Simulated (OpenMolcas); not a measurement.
## Multiconfigurational calculation, with input and output: Ti²⁺

- system: Ti²⁺, among 2 point charges of −1 e at 1.84 Å, linear (D∞h), whose field is part of the energies.
- method: state-averaged CASSCF, active space 2 electrons in the shell 3d, basis ANO-RCC-VDZP, DKH2 scalar Hamiltonian, spin-orbit coupling by RASSI with atomic mean-field integrals (OpenMolcas)

### Results in brief

- outcome: converged
- energy of the lowest spin-free term: −853.23633 hartree
- energy of the lowest spin-orbit level: −853.23640 hartree
- largest spread among components of a term: 0.0 cm⁻¹
- hardware: 1 thread of Arm Neoverse V1, 24 GiB of memory available, shared host
- wall time: 5.4 s
- peak memory: 0.35 GiB

### Remarks

Without dynamic correlation the splittings between terms come out too large, often by 20 to 50 %. To bear in mind: point charges lack covalency, field too small at true ligand charges.

### The input
```
&GATEWAY
Coord
1

Ti 0.0 0.0 0.0
Basis=ANO-RCC-VDZP
Group=XYZ
NoMove
AngMom=0.0 0.0 0.0
AMFI
XField
1 Angstrom 0
0.000000 0.000000 1.840000 -1.000000
&SEWARD
&RASSCF
FileOrb=start.orb
Symmetry=1
Spin=3
nActEl=2 0 0
Inactive=3 6
Ras2=5 0
CIRoot=10 10 1
SDav=10
CIMx=300
Iter=120 100
PrWF=0.3
OrbListing=Nothing
MaxOrb=0
>>> COPY $Project.JobIph JOB001
&RASSCF
FileOrb=start.orb
Symmetry=1
Spin=1
nActEl=2 0 0
Inactive=3 6
Ras2=5 0
CIRoot=15 15 1
SDav=15
CIMx=300
Iter=120 100
PrWF=0.3
OrbListing=Nothing
MaxOrb=0
>>> COPY $Project.JobIph JOB002
&RASSI
NrOfJobIphs=2 10 15
1 2 3 4 5 6 7 8 9 10
1 2 3 4 5 6 7 8 9 10 11 12 13 14 15
IphNames
JOB001
JOB002
EJob
SpinOrbit
DIPRint=1.0
SOCoupling=1000.0
Subsets=2
Property=9
'ANGMOM' 1 'ANGMOM' 2 'ANGMOM' 3 'MLTPL  1' 1 'MLTPL  1' 2 'MLTPL  1' 3
'AMFI' 1 'AMFI' 2 'AMFI' 3
SOProperty=3
'ANGMOM' 1 'ANGMOM' 2 'ANGMOM' 3
```

The file start.orb holds starting orbitals from an earlier step. A driver script formed the levels outside the program, from RASSI's spin-orbit matrix and the active-space energies, averaged over the components of each term or state.

Run as:
```bash
OMP_NUM_THREADS=1 MOLCAS_MEM=1689 MOLCAS_PROJECT=a pymolcas a.inp > a.log  # once for each step of the input, in one work folder
```

### Output (extracts)
```
--- SEWARD ---
Basis set label: TI.ANO-RCC...5S4P2D1F.

      Electronic valence basis set:
      ------------------
      Associated Effective Charge  22.000000 au
      Associated Actual Charge     22.000000 au
      Nuclear Model: Point charge

      Shell  nPrim  nBasis  Cartesian Spherical Contaminant
         s      21       5        X
         p      15       4        X
         d      10       2                 X
         f       6       1                 X
                  Relativistic Douglas-Kroll-Hess integrals:
                    - DKH order of Hamiltonian: 2
                    - DKH order of Properties : 0
                  Atomic mean-field integrals
--- RASSCF ---
Wave function specifications:
      -----------------------------

      Number of closed shell electrons          18
      Number of electrons in active shells       2
      Max number of holes in RAS1 space          0
      Max nr of electrons in RAS3 space          0
      Number of inactive orbitals                9
      Number of active orbitals                  5
      Number of secondary orbitals              20
      Spin quantum number                      1.0
      State symmetry                             1
Orbital specifications:
      -----------------------

      Symmetry species                           1   2
                                                ag  au
      Frozen orbitals                            0   0
      Inactive orbitals                          3   6
      Active orbitals                            5   0
      RAS1 orbitals                              0   0
      RAS2 orbitals                              5   0
      RAS3 orbitals                              0   0
      Secondary orbitals                         7  13
      Deleted orbitals                           0   0
      Number of basis functions                 15  19
      Number of CSFs                            10
      Number of root(s) required                10
      Iter CI   SX   CI       RASSCF       Energy    max ROT     max BLB   max BLB  Level Ln srch  Step   QN
          iter iter root      energy       change     param      element    value   shift minimum  type update
 Nr of preliminary CI iterations:   1
        1   1    6    0  -853.17795170    0.00E+00  -1.09E-01*   6  12 2 -8.28E-02*  0.51   0.00    SX    NO
        2   1    6    0  -853.19901278   -2.11E-02*  8.51E-02    5  11 2  3.74E-02*  0.53   0.00    SX    NO
        3   1    6    0  -853.20301034   -4.00E-03*  6.10E-02    6   9 1  1.26E-02*  0.51   0.00    SX    NO
        4   1    6    0  -853.20465545   -1.65E-03*  4.50E-02    6   9 1  9.09E-03*  0.50   0.00    SX    NO
        5   1    5    0  -853.20551502   -8.60E-04*  5.92E-02    6   9 1  6.70E-03*  0.49   2.50    LS   YES
        6   1    6    0  -853.20625368   -7.39E-04*  5.86E-02    5  11 2 -3.96E-03*  0.47   2.13    LS   YES
        7   1    6    0  -853.20654167   -2.88E-04*  1.54E-02    5  11 2 -7.42E-03*  0.46   1.15    QN   YES
        8   1    5    0  -853.20664195   -1.00E-04*  9.01E-03    5  11 2 -2.03E-03*  0.45   1.60    LS   YES
        9   1    5    0  -853.20665822   -1.63E-05*  1.77E-03    6  12 2  1.63E-03*  0.45   1.02    QN   YES
       10   1    4    0  -853.20666363   -5.41E-06* -4.84E-04    5   8 2  2.62E-04*  0.45   1.04    QN   YES
       11   1    4    0  -853.20666378   -1.47E-07*  1.31E-04    4   7 2  4.76E-05   0.45   1.17    QN   YES
       12   1    3    0  -853.20666379   -9.11E-09  -3.35E-05    6   9 2  6.15E-06   0.45   1.10    QN   YES
      Convergence after 12 iterations
       13   1    3    0  -853.20666379   -1.67E-10  -3.35E-05    6   9 2  8.39E-07   0.45   1.10    QN   YES
      Natural orbitals and occupation numbers for root  1
      sym 1:   0.818728   0.181272  -0.000000   0.181272   0.818728
      Natural orbitals and occupation numbers for root  2
      sym 1:   0.500000   0.500000   0.000000   0.500000   0.500000
      Natural orbitals and occupation numbers for root  3
      sym 1:   0.500000   0.500000  -0.000000   0.500000   0.500000
::    RASSCF root number  1 Total energy:   -853.23633023
::    RASSCF root number  2 Total energy:   -853.23502400
::    RASSCF root number  3 Total energy:   -853.23502400
::    RASSCF root number  4 Total energy:   -853.22252529
::    RASSCF root number  5 Total energy:   -853.22252529
::    RASSCF root number  6 Total energy:   -853.22231610
::    RASSCF root number  7 Total energy:   -853.22231610
::    RASSCF root number  8 Total energy:   -853.17512349
::    RASSCF root number  9 Total energy:   -853.14772668
::    RASSCF root number 10 Total energy:   -853.14772668
--- RASSCF ---
Wave function specifications:
      -----------------------------

      Number of closed shell electrons          18
      Number of electrons in active shells       2
      Max number of holes in RAS1 space          0
      Max nr of electrons in RAS3 space          0
      Number of inactive orbitals                9
      Number of active orbitals                  5
      Number of secondary orbitals              20
      Spin quantum number                      0.0
      State symmetry                             1
Orbital specifications:
      -----------------------

      Symmetry species                           1   2
                                                ag  au
      Frozen orbitals                            0   0
      Inactive orbitals                          3   6
      Active orbitals                            5   0
      RAS1 orbitals                              0   0
      RAS2 orbitals                              5   0
      RAS3 orbitals                              0   0
      Secondary orbitals                         7  13
      Deleted orbitals                           0   0
      Number of basis functions                 15  19
      Number of CSFs                            15
      Number of root(s) required                15
      Iter CI   SX   CI       RASSCF       Energy    max ROT     max BLB   max BLB  Level Ln srch  Step   QN
          iter iter root      energy       change     param      element    value   shift minimum  type update
 Nr of preliminary CI iterations:   1
        1   1    5    0  -853.15128434    0.00E+00  -1.87E-02    7  14 1 -8.01E-03*  0.45   0.00    SX    NO
        2   1    6    0  -853.15201372   -7.29E-04*  4.82E-03    4  10 2 -8.79E-03*  0.44   0.00    SX    NO
        3   1    5    0  -853.15211310   -9.94E-05*  3.73E-03    5  11 2 -1.72E-03*  0.44   0.00    SX    NO
        4   1    5    0  -853.15213378   -2.07E-05*  2.48E-03    4  10 2 -1.08E-03*  0.43   0.00    SX    NO
        5   1    5    0  -853.15214026   -6.48E-06*  3.68E-03    6  12 2 -4.37E-04*  0.43   2.50    LS   YES
        6   1    5    0  -853.15214419   -3.92E-06*  1.26E-03    4  10 2  5.32E-04*  0.43   1.08    QN   YES
        7   1    5    0  -853.15214515   -9.63E-07*  1.16E-03    4  10 2  1.69E-04*  0.43   1.92    LS   YES
        8   1    4    0  -853.15214544   -2.86E-07* -2.15E-04    6  12 2 -1.82E-04*  0.43   1.00    QN   YES
        9   1    3    0  -853.15214551   -7.65E-08*  3.06E-05    5   8 2 -2.76E-05   0.43   0.98    QN   YES
       10   1    3    0  -853.15214551   -8.08E-10   1.92E-06    6  12 2 -4.26E-06   0.43   1.03    QN   YES
      Convergence after 10 iterations
       11   1    3    0  -853.15214551   -1.91E-11   1.92E-06    6  12 2 -1.17E-06   0.43   1.03    QN   YES
      Natural orbitals and occupation numbers for root  1
      sym 1:   0.177781   0.104829   0.806280   0.104829   0.806280
      Natural orbitals and occupation numbers for root  2
      sym 1:  -0.000000  -0.000000   1.000000   0.000000   1.000000
      Natural orbitals and occupation numbers for root  3
      sym 1:   0.000000   0.000000   1.000000  -0.000000   1.000000
::    RASSCF root number  1 Total energy:   -853.20249556
::    RASSCF root number  2 Total energy:   -853.19791953
::    RASSCF root number  3 Total energy:   -853.19791953
::    RASSCF root number  4 Total energy:   -853.18567207
::    RASSCF root number  5 Total energy:   -853.18567207
::    RASSCF root number  6 Total energy:   -853.16499048
::    RASSCF root number  7 Total energy:   -853.16499048
::    RASSCF root number  8 Total energy:   -853.15996604
::    RASSCF root number  9 Total energy:   -853.15996604
::    RASSCF root number 10 Total energy:   -853.13081111
::    RASSCF root number 11 Total energy:   -853.13081111
::    RASSCF root number 12 Total energy:   -853.12473200
::    RASSCF root number 13 Total energy:   -853.12473200
::    RASSCF root number 14 Total energy:   -853.11557665
::    RASSCF root number 15 Total energy:   -853.03592805
--- RASSI ---
SPIN-FREE ENERGIES:
  (Shifted by EMIN (a.u.) =       -853.2363302255)

 SF State       Relative EMIN(au)   Rel lowest level(eV)    D:o, cm**(-1)      L_eff

     1             0.0000000000        0.0000000000              0.0000         2.4
     2             0.0013062245        0.0355441800            286.6831         2.9
     3             0.0013062245        0.0355441800            286.6831         2.9
     4             0.0138049320        0.3756513361           3029.8324         2.8
     5             0.0138049320        0.3756513361           3029.8324         2.8
     6             0.0140141273        0.3813438321           3075.7454         2.7
     7             0.0140141273        0.3813438321           3075.7454         2.7
    11             0.0338346640        0.9206881115           7425.8504         2.0
    12             0.0384106948        1.0452082516           8430.1731         4.0
    13             0.0384106948        1.0452082516           8430.1731         4.0
    14             0.0506581510        1.3784785129          11118.1790         2.0
    15             0.0506581510        1.3784785129          11118.1790         2.0
     8             0.0612067371        1.6655201641          13433.3261         1.8
    16             0.0713397481        1.9412534391          15657.2649         2.3
    17             0.0713397481        1.9412534391          15657.2649         2.3
    18             0.0763641871        2.0779753902          16760.0018         3.9
    19             0.0763641871        2.0779753902          16760.0018         3.9
    10             0.0886035416        2.4110251936          19446.2296         1.2
     9             0.0886035416        2.4110251936          19446.2296         1.2
    20             0.1055191204        2.8713215428          23158.7701         3.5
    21             0.1055191204        2.8713215428          23158.7701         3.5
    22             0.1115982296        3.0367425306          24492.9803         3.5
    23             0.1115982296        3.0367425306          24492.9803         3.5
    24             0.1207535712        3.2858720673          26502.3455         3.5
    25             0.2004021718        5.4532209014          43983.1928         0.3
     Dipole printing threshold changed to   1.00000000E+00
Eigenvalues of complex Hamiltonian:
   -----------------------------------
  (Shifted by EMIN (a.u.) =       -853.2363302255)

 SO State       Relative EMIN(au)   Rel lowest level(eV)    D:o, cm**(-1)     J-value

     1            -0.0000742768        0.0000000000              0.0000         2.6
     2            -0.0000231984        0.0013899130             11.2104         2.5
     3            -0.0000231984        0.0013899130             11.2104         2.5
     4             0.0004500628        0.0142680062            115.0792         1.4
     5             0.0004500628        0.0142680062            115.0792         1.4
     6             0.0012902105        0.0371295898            299.4703         1.6
     7             0.0012902105        0.0371295898            299.4703         1.6
     8             0.0021325981        0.0600521242            484.3530         1.4
     9             0.0021325981        0.0600521242            484.3530         1.4
    10             0.0129469901        0.3543267229           2857.8378         1.9
    11             0.0129469901        0.3543267229           2857.8378         1.9
    12             0.0134356693        0.3676243615           2965.0904         1.9
    13             0.0134356693        0.3676243615           2965.0904         1.9
    14             0.0137567155        0.3763604735           3035.5519         2.7
    15             0.0137876177        0.3772013654           3042.3342         2.8
    16             0.0143259432        0.3918499483           3160.4830         3.3
    17             0.0143259432        0.3918499483           3160.4830         3.3
    18             0.0143602163        0.3927825652           3168.0050         2.4
    19             0.0143602163        0.3927825652           3168.0050         2.4
    20             0.0146491532        0.4006449393           3231.4194         3.2
    21             0.0146491532        0.4006449393           3231.4194         3.2
    22             0.0338671546        0.9235934000           7449.2831         2.0
    23             0.0384191480        1.0474594480           8448.3302         1.6
    24             0.0384191480        1.0474594480           8448.3302         1.6
    25             0.0506437222        1.3801070590          11131.3141         1.8
    26             0.0506437222        1.3801070590          11131.3141         1.8
    27             0.0612028972        1.6674368484          13448.7852         2.2
    28             0.0612363975        1.6683484381          13456.1376         2.0
    29             0.0612363975        1.6683484381          13456.1376         2.0
    30             0.0713246929        1.9428649401          15670.2625         1.5
    31             0.0713246929        1.9428649401          15670.2625         1.5
    32             0.0763681155        2.0801034630          16777.1659         2.8
    33             0.0763681155        2.0801034630          16777.1659         2.8
    34             0.0883147161        2.4051870243          19399.1416         1.2
    35             0.0883177547        2.4052697100          19399.8085         1.2
    36             0.0886093275        2.4132038093          19463.8014         1.5
    37             0.0886093275        2.4132038093          19463.8014         1.5
    38             0.0889044067        2.4212333228          19528.5637         1.2
    39             0.0889044067        2.4212333228          19528.5637         1.2
    40             0.1055320811        2.8736953943          23177.9165         2.9
    41             0.1055320811        2.8736953943          23177.9165         2.9
Weights of the five most important spin-orbit-free states for each spin-orbit state.

 SO State  Total energy (au)           Spin-free states, spin, and weights
 -------------------------------------------------------------------------------------------------------
    1        -0.000074       1 1.0  0.9958    7 1.0  0.0017    6 1.0  0.0017   11 0.0  0.0008   24 0.0  0.0000
    2        -0.000023       1 1.0  0.9984    7 1.0  0.0009    6 1.0  0.0007   15 0.0  0.0000   23 0.0  0.0000
    3        -0.000023       1 1.0  0.9984    6 1.0  0.0009    7 1.0  0.0007   14 0.0  0.0000   22 0.0  0.0000
    4         0.000450       3 1.0  0.4994    2 1.0  0.4994    5 1.0  0.0006    4 1.0  0.0006   17 0.0  0.0000
    5         0.000450       3 1.0  0.4994    2 1.0  0.4994    4 1.0  0.0006    5 1.0  0.0006   16 0.0  0.0000
    6         0.001290       3 1.0  0.9988    5 1.0  0.0006    4 1.0  0.0006   19 0.0  0.0000   18 0.0  0.0000
    7         0.001290       2 1.0  0.9988    5 1.0  0.0006    4 1.0  0.0006   18 0.0  0.0000   19 0.0  0.0000
    8         0.002133       3 1.0  0.4999    2 1.0  0.4999   13 0.0  0.0001   12 0.0  0.0001   25 0.0  0.0000
    9         0.002133       3 1.0  0.4999    2 1.0  0.4999   12 0.0  0.0001   13 0.0  0.0001   25 0.0  0.0000
   10         0.012947       4 1.0  0.3887    5 1.0  0.3887    7 1.0  0.1663    6 1.0  0.0555    1 1.0  0.0004
   11         0.012947       4 1.0  0.3887    5 1.0  0.3887    6 1.0  0.1663    7 1.0  0.0555    1 1.0  0.0004
   12         0.013436       5 1.0  0.6842    6 1.0  0.1562    7 1.0  0.1562    4 1.0  0.0025    3 1.0  0.0004
```

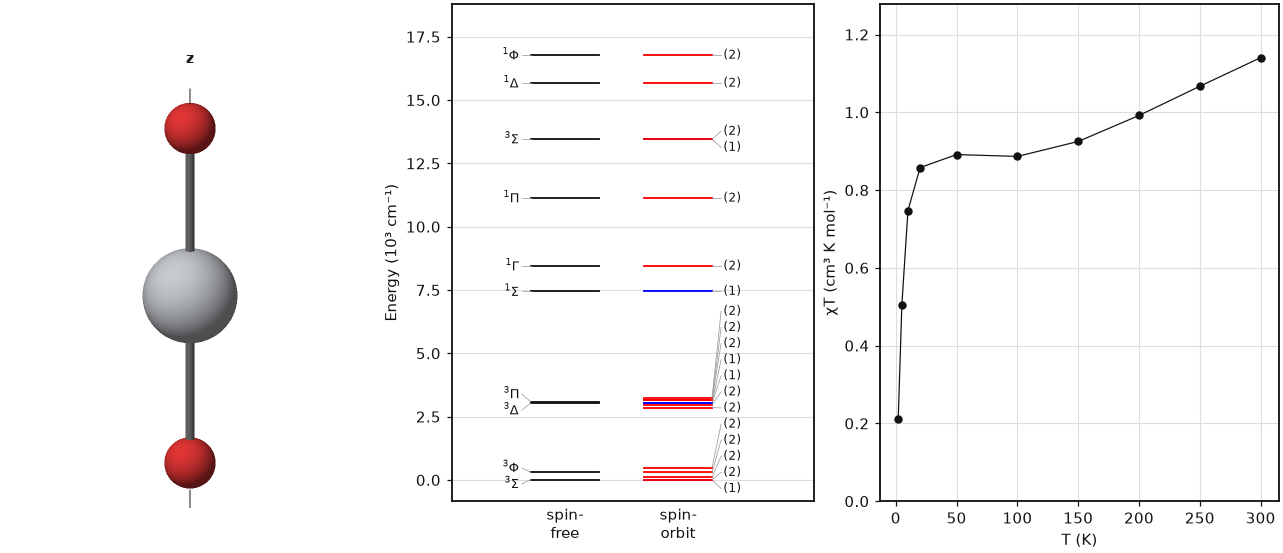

Figure 1. Ti²⁺ (3d²) among 2 point charges of −1 e at 1.84 Å, arranged as: linear (D∞h), with its levels and susceptibility. Labels give the representation in O, Td, D4 or D3 as the site allows (double group for half-integer spin) where it could be assigned and, in brackets, the degeneracy; spin-free states, where drawn, share the zero of the spin-orbit levels. Powder susceptibility by Van Vleck's formula. The ground level is non-degenerate, 100 % from states of spin multiplicity 3. The next level lies at 11 cm⁻¹. The lowest spin-free state is ³Σ; of the same spin there follow at 287 cm⁻¹ (³Φ), 3,030 cm⁻¹ (³Δ) and 3,080 cm⁻¹ (³Π) above it. χT is 0.211 cm³ K mol⁻¹ at 2 K and 1.14 at 300 K, an effective moment of 3.02 μB.
